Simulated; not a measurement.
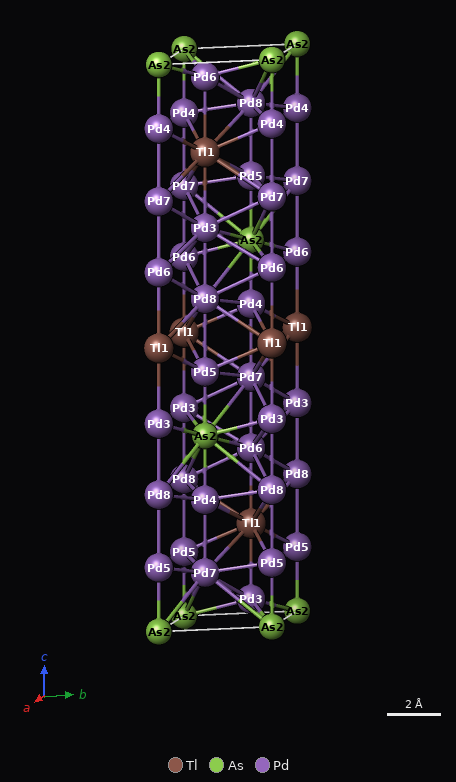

**Figure 1.** The structure as given in the input (ball-and-stick view of the cell 3 times as large as that of the calculation, set on its symmetry axes, seen slightly off an axis; atoms are numbered from 1 in the order of the input).

## Run report: TlPd6As (charge −0.2), single-point calculation

- system: TlPd6As (R-3m, 8 atoms in the cell, total charge −0.2)
- method: DFT PBEsol, scalar-relativistic, plane waves, PAW, no spin polarisation

The structure derives from a Materials Project entry. Figures and captions count atoms from 1; the log counts them from 0 in places.

### The input
```yaml
crystal:
  lattice:
    - [-2.2785040347, 3.9464847534, 0.0]
    - [-4.5570080694, 0.0, 0.0]
    - [-2.2785040347, 1.3154949178, 7.3264384595]
  atoms:
    - { symbol: Tl, position: [0.5, 0.5, 0.5] }
    - { symbol: As, position: [0.0, 0.0, 0.0] }
    - { symbol: Pd, position: [0.633408, 0.633408, 0.099776] }
    - { symbol: Pd, position: [0.112986, 0.112986, 0.661042] }
    - { symbol: Pd, position: [0.887014, 0.887014, 0.338958] }
    - { symbol: Pd, position: [0.366592, 0.366592, 0.900224] }
    - { symbol: Pd, position: [0.241418, 0.241418, 0.275746] }
    - { symbol: Pd, position: [0.758582, 0.758582, 0.724254] }
total_charge: -0.2
basis:
  ecutwfc: 420
  fft_grid_basis: typed
kpoints:
  mp_grid: { grid: [9, 9, 10] }
hamiltonian:
  xc: pbesol
  pseudopotentials: { kind: paw }
scf:
  occupations: { method: gaussian, width: 0.05 }
output:
  forces: true
  stress: true
  eigenvalues: true
  bader: true
  write_density: true
  volumetric_format: npy
```

Hardware: 2 threads of Arm Neoverse N1, 98 GiB of memory available, shared host.

Launch command:
```bash
dft run input.yaml --threads 2 --pin off --max-ram 4096MiB --backend cpu --events-out ev --progress --plain --runs-dir out
```

### The program's output
```
Warning: crystal.symmetry: narrowed to the stabiliser of the k-point mesh — unitary ops 12 → 4; excluded 8 operations that carry a point of the 9×9×10 mesh (shift [0, 0, 0]) off the mesh (the run samples exactly the mesh kpoints.mp_grid names, as under crystal.symmetry.detect: false, and its converged state has the mesh's symmetry, not the crystal's; ε∞, the Born charges and the force constants of a linear response (`dielectric:` by the response, `phonons.method: dfpt`) are averaged over those of the crystal's operations that the state keeps within a tolerance, where `mesh_tensors`, `unaveraged_element` or `gamma_mean_max_change_ev_ang2` stands beside them; a row that `dielectric.field_direction` solves alone is averaged likewise, with nothing beside; a Γ-centred mesh of equal divisions is mapped onto itself by every operation and keeps the whole group, as does a half-shifted one under kpoints.further_shifts: images)
Engine: dft, aarch64-unknown-linux-gnu
Pseudopotentials: kind: paw
Pseudopotential: Tl, paw, valence charge 13, recommended cutoff 420 eV (normal), Tl.paw
Pseudopotential: As, paw, valence charge 15, recommended cutoff 420 eV (normal), As.paw
Pseudopotential: Pd, paw, valence charge 18, recommended cutoff 420 eV (normal), Pd.paw
Functional definition: PBEsol
  exchange = pbesol_x
  correlation = pbesol_c
Crystal: 8 atoms, lattice volume = 131.760 Å³
Basis set: ecut = 420 eV, 2545 PW (Γ), exchange–correlation on 64×64×108 points (8 copies of the dense FFT grid, shifted against one another)
Bands: 82, of which v1, the nominal top of the filled ones, is band 68 counted from 1 (67 counted from 0)
Symmetry: 4 space group operations
k-points: 230 of 810
Non-local potential: Tl, projectors of the file, l = 0: 2, l = 1: 2, l = 2: 2, l = 3: 1
Non-local potential: As, projectors of the file, l = 0: 2, l = 1: 2, l = 2: 3, l = 3: 1
Non-local potential: Pd, projectors of the file, l = 0: 2, l = 1: 2, l = 2: 2, l = 3: 1
PAW form: soft (Blöchl's): semilocal exchange-correlation on the pseudo side does not see the compensation charge
PAW frozen core: Tl, regenerated for the run's functional, and the local potential with it (the file was generated under x = pbe(κ = 0.804, μ = 0.2195149727645171), c = pbe(β = 0.06672455060314922))
PAW frozen core: As, regenerated for the run's functional, and the local potential with it (the file was generated under x = pbe(κ = 0.804, μ = 0.2195149727645171), c = pbe(β = 0.06672455060314922))
PAW frozen core: Pd, regenerated for the run's functional, and the local potential with it (the file was generated under x = pbe(κ = 0.804, μ = 0.2195149727645171), c = pbe(β = 0.06672455060314922))
PAW one-centre angular grid: Tl, 590 points (default); XC on 64 Gauss nodes
PAW one-centre angular grid: As, 590 points (default); XC on 64 Gauss nodes
PAW one-centre angular grid: Pd, 590 points (default); XC on 64 Gauss nodes
Initial density: superposition of atomic densities (neutral atoms scaled as one to the charged cell's electrons: chi_scale 0, normalization atom), corrected by the library's trained network
Initial wavefunctions: pseudopotential atomic-orbital guess
Functional: x = pbesol(κ = 0.804, μ = 0.12345679012345678), c = pbesol(β = 0.046)
SCF iter   1: F=—  HF=-57546.872566 eV  |F-HF|=—  |Δ(HF+E_count)|=         —  Δρ=2.13e-2  dr2=6.56e-1  ethr=1.77e-3  ⟨swp⟩=6.0  Hψ=70086  notcnv=0  defer=22
preconditioner: auto → Kerker (q_TF=auto, 2.743 Å⁻¹)  [metal: Δε(μ)=0.003 eV  Ē_g=9.120 eV  σ=0.050 eV  W_gap=0.04  n_scr=36 (ndim 8)  ℏωp=28.6 eV  f_vac=0.000  D(μ)=6.69/eV (n_scr^D=60)]
SCF iter   2: F=—  HF=-57546.742774 eV  |F-HF|=—  |Δ(HF+E_count)|=   1.30e-1  Δρ=7.89e-3  dr2=1.12e-1  ethr=4.82e-4  ⟨swp⟩=2.1  Hψ=24289  notcnv=0  defer=1514
SCF iter   3: F=—  HF=-57546.718996 eV  |F-HF|=—  |Δ(HF+E_count)|=   2.38e-2  Δρ=1.65e-3  dr2=8.06e-3  ethr=8.23e-5  ⟨swp⟩=2.0  Hψ=25512  notcnv=0  defer=1514
SCF iter   4: F=—  HF=-57546.718036 eV  |F-HF|=—  |Δ(HF+E_count)|=   9.60e-4  Δρ=3.79e-4  dr2=7.39e-4  ethr=5.92e-6  ⟨swp⟩=2.2  Hψ=23751  notcnv=0  defer=1514
SCF iter   5: F=—  HF=-57546.717839 eV  |F-HF|=—  |Δ(HF+E_count)|=   1.97e-4  Δρ=2.04e-4  dr2=2.79e-4  ethr=5.43e-7  ⟨swp⟩=2.0  Hψ=20624  notcnv=0  defer=1514
SCF iter   6: F=—  HF=-57546.717797 eV  |F-HF|=—  |Δ(HF+E_count)|=   4.18e-5  Δρ=8.88e-5  dr2=2.28e-5  ethr=2.05e-7  ⟨swp⟩=2.2  Hψ=22836  notcnv=0  defer=1514
SCF iter   7: F=—  HF=-57546.717793 eV  |F-HF|=—  |Δ(HF+E_count)|=   4.08e-6  Δρ=2.51e-5  dr2=1.00e-6  ethr=1.67e-8  ⟨swp⟩=2.3  Hψ=25170  notcnv=0  defer=1514
SCF iter   8: F=-57546.717793 eV  HF=-57546.717793 eV  |F-HF|=1.51e-8  |Δ(HF+E_count)|=   1.68e-7  Δρ=4.73e-6  dr2=3.28e-8  ethr=7.34e-11  ⟨swp⟩=7.0  Hψ=79494  notcnv=0
SCF 1 converged in 8 iterations: F = -57546.717793 eV  dr2 = 3.28e-8
  greatest PAW one-centre occupation: 0.999 electrons in one spin orbital (limit 2), on the As atom at site 1 (counted from 0), in its partial waves of l = 2
```

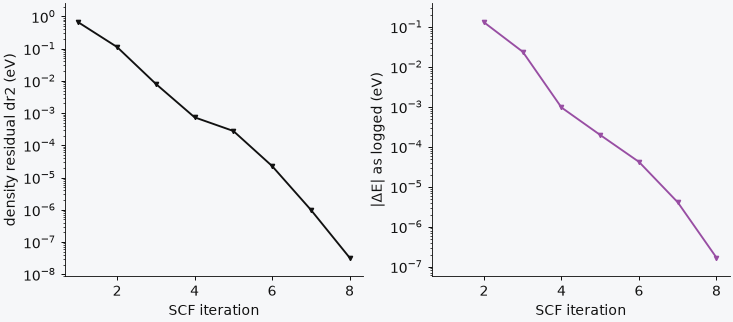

**Figure 2.** Convergence of the self-consistent field: density residual dr2 and size of the energy change against the SCF iteration. The residual falls at every step.

```
SCF converged after 8 iterations
Free energy (F): -57546.717793 eV
Harris-Foulkes:  -57546.717793 eV  (|F-HF|=1.51e-8)
Internal energy: -57546.710526 eV  (E = F + TS)
E sigma→0 (E₀):  -57546.714160 eV
Entropy (-TS):   -0.007266 eV (-0.908 meV/atom)
Fermi energy:    17.411377 eV
--- Per-component energies (eV) ---
  E_band       = -1118.441671
  E_kinetic    = 3527.172738
  E_local      = -13694.912809  (includes V_loc(G=0)·N_el)
  E_nonlocal   = 974.542965
  E_hartree    = 5800.132018
  E_xc         = -1311.273238
  E_vxc        = -1486.096975  (∫ρ·V_xc dr)
  E_paw        = -33932.185733  (= ΣΔE_a)
  E_vpaw       = -2039.405684  (= ΣTr[D̂ρ^β])
  E_aug_tail   = 0.001306  (compensation charges beyond the density's cutoff)
  E_ewald      = -18913.007614
  E_core_change = 2.819838  (= ΣΔE_core)
  E_smearing   = -0.007266  (= −TS)
  E_closure    = -0.000000  (closes the sum)
  E_deformation_potential = -4.443743  (in the stress; not in F)
  Σ components = -57546.717793   (vs F -57546.717793, Δ=0.00e0)
--- Forces (eV/Å), atoms counted from 1 ---
  atom   1  Tl     0.00000000     0.00000000     0.00000000
  atom   2  As    -0.00000000     0.00000000    -0.00000000
  atom   3  Pd    -0.00053726     0.00031019     0.00019897
  atom   4  Pd     0.00004447    -0.00002568     0.11919403
  atom   5  Pd    -0.00004447     0.00002568    -0.11919403
  atom   6  Pd     0.00053726    -0.00031019    -0.00019897
  atom   7  Pd    -0.00136792     0.00078977    -0.01563049
  atom   8  Pd     0.00136792    -0.00078977     0.01563049
  max |Σ_I F_I| component: 6.94e-18 eV/Å
--- Stress (GPa, compression-positive) ---
       -8.684447      -0.001062       0.012569
       -0.001062      -8.685673      -0.007257
        0.012570      -0.007257      -8.584725
  P = ⅓ Tr σ = -8.6516 GPa (-86.516 kbar)
--- Band table (eV; the first three rows and the last of 230) ---
  k-point 0: bands = ["-66.7767", "-66.7754", "-66.7192", "-66.7111", "-66.3180", "-66.3171", "-32.6388", "-32.6267", "-32.5373", "-32.5361", "-32.5303", "-32.5292", "-32.5169", "-32.5168", "-32.4753", "-32.4752", "-32.4684", "-32.4532", "-32.0772", "-32.0764", "-32.0763", "-32.0739", "-32.0729", "-32.0719", "-18.9760", "-18.9759", "-18.9487", "-18.9454", "-18.9453", "5.3648", "5.9943", "5.9944", "6.0170", "6.0512", "6.0513", "9.0093", "11.6278", "12.1896", "12.1897", "12.6861", "13.1791", "13.1792", "13.5354", "13.5355", "13.8657", "13.9511", "14.0894", "14.0897", "14.4089", "14.4092", "14.6413", "14.6413", "14.9240", "14.9243", "15.2960", "15.6562", "15.6565", "15.8287", "15.8289", "16.0335", "16.0336", "16.0555", "16.2833", "16.2835", "16.5220", "16.6037", "16.6038", "17.5225", "19.2872", "19.2873", "20.2525", "20.6086", "22.4250", "22.4252", "22.6611", "22.6612", "23.4330", "23.4332", "23.7488", "24.0919", "24.2655", "25.0930"]
  k-point 1: bands = ["-66.7767", "-66.7754", "-66.7192", "-66.7111", "-66.3179", "-66.3171", "-32.6389", "-32.6268", "-32.5373", "-32.5361", "-32.5303", "-32.5292", "-32.5169", "-32.5168", "-32.4753", "-32.4752", "-32.4684", "-32.4531", "-32.0771", "-32.0771", "-32.0762", "-32.0733", "-32.0730", "-32.0720", "-18.9760", "-18.9759", "-18.9487", "-18.9454", "-18.9453", "5.3696", "5.9942", "5.9943", "6.0167", "6.0512", "6.0513", "8.9835", "11.6687", "12.1833", "12.1834", "12.6576", "13.1857", "13.1858", "13.5483", "13.5484", "13.8574", "14.0011", "14.0844", "14.0847", "14.4041", "14.4044", "14.6258", "14.6259", "14.9461", "14.9464", "15.2262", "15.6573", "15.6575", "15.8064", "15.8066", "16.0138", "16.0460", "16.0461", "16.2708", "16.2711", "16.6131", "16.6133", "16.6752", "17.4717", "19.2865", "19.2866", "20.2376", "20.6694", "22.3677", "22.3679", "22.7084", "22.7085", "23.3128", "23.4757", "23.4759", "24.0827", "24.4739", "25.2222"]
  k-point 2: bands = ["-66.7767", "-66.7754", "-66.7192", "-66.7111", "-66.3179", "-66.3172", "-32.6390", "-32.6272", "-32.5373", "-32.5362", "-32.5304", "-32.5292", "-32.5168", "-32.5167", "-32.4754", "-32.4752", "-32.4681", "-32.4527", "-32.0783", "-32.0769", "-32.0759", "-32.0732", "-32.0724", "-32.0723", "-18.9760", "-18.9759", "-18.9487", "-18.9454", "-18.9453", "5.3826", "5.9942", "5.9943", "6.0158", "6.0513", "6.0514", "8.9183", "11.7746", "12.1675", "12.1675", "12.5819", "13.1989", "13.1990", "13.5905", "13.5906", "13.8848", "14.0695", "14.0698", "14.0988", "14.3896", "14.3898", "14.5835", "14.5836", "15.0099", "15.0102", "15.0845", "15.6418", "15.6421", "15.7712", "15.7713", "15.8751", "16.0703", "16.0705", "16.2383", "16.2385", "16.6359", "16.6361", "17.0514", "17.3712", "19.2851", "19.2852", "20.1895", "20.7858", "22.2543", "22.2545", "22.7376", "22.8150", "22.8151", "23.5643", "23.5646", "24.0481", "24.5722", "25.1898"]
  k-point 229: bands = ["-66.7753", "-66.7750", "-66.7163", "-66.7139", "-66.3185", "-66.3184", "-32.6382", "-32.6327", "-32.5500", "-32.5487", "-32.5225", "-32.5225", "-32.5128", "-32.5032", "-32.4984", "-32.4678", "-32.4491", "-32.4459", "-32.0917", "-32.0916", "-32.0742", "-32.0714", "-32.0683", "-32.0658", "-18.9765", "-18.9762", "-18.9486", "-18.9455", "-18.9452", "5.8353", "5.9697", "6.0303", "6.0327", "6.0646", "6.1055", "9.9208", "11.5270", "12.3582", "12.5416", "12.7039", "13.1302", "13.2828", "13.5402", "13.6699", "13.8130", "13.8544", "13.9940", "14.1148", "14.2401", "14.4538", "14.4986", "14.5767", "14.5974", "14.8822", "14.9030", "15.2404", "15.3462", "15.4888", "15.6262", "15.9220", "15.9270", "16.2245", "16.3744", "16.4503", "16.5286", "16.6189", "16.9427", "17.1752", "17.4255", "17.5501", "17.7790", "18.6413", "20.8084", "21.8476", "22.6934", "23.0010", "23.9206", "24.4521", "25.4745", "26.0302", "26.8495", "27.5470"]
--- Bader charges: 8 sites ---
  site symbol  charge [e]  shift [e]
     0     Tl      0.3978     0.0000
     1     As      0.2085     0.0005
     2     Pd     -0.1032     0.0001
     3     Pd     -0.1561     0.0003
     4     Pd     -0.1561     0.0003
     5     Pd     -0.1032     0.0001
     6     Pd     -0.1438     0.0000
     7     Pd     -0.1438     0.0000
  estimated error of the sums over rays = 7.8e-4 e
```

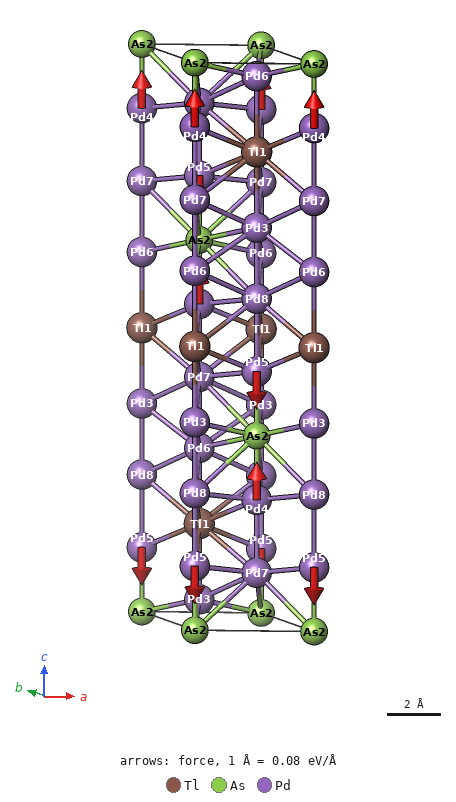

**Figure 3.** Forces on the atoms as red arrows (ball-and-stick view of the cell 3 times as large as that of the calculation, set on its symmetry axes, seen slightly off an axis; atoms are numbered from 1 in the order of the input). The largest act on Pd4, Pd5 (0.12 eV/Å). The geometry is not a stationary point of this energy.

### Results in brief

| quantity | value |
| --- | --- |
| outcome | converged |
| space group (tolerance 0.01 Å) | R-3m (166) |
| electrons treated | 136.200 |
| free energy | −57546.7178 eV |
| Fermi energy | 17.411 eV |
| gap on the k-point mesh | none (metallic) |
| pressure | −8.65 GPa |
| largest force (length of the vector) | 0.119 eV/Å |
| wall time | 3 min (CPU time 5.9 min) |
| peak memory | 1.6 GiB |

### Notes

Warnings of the run: the k-point mesh lowers the symmetry that the run can use. Spin–orbit coupling is left out, which matters for Tl.
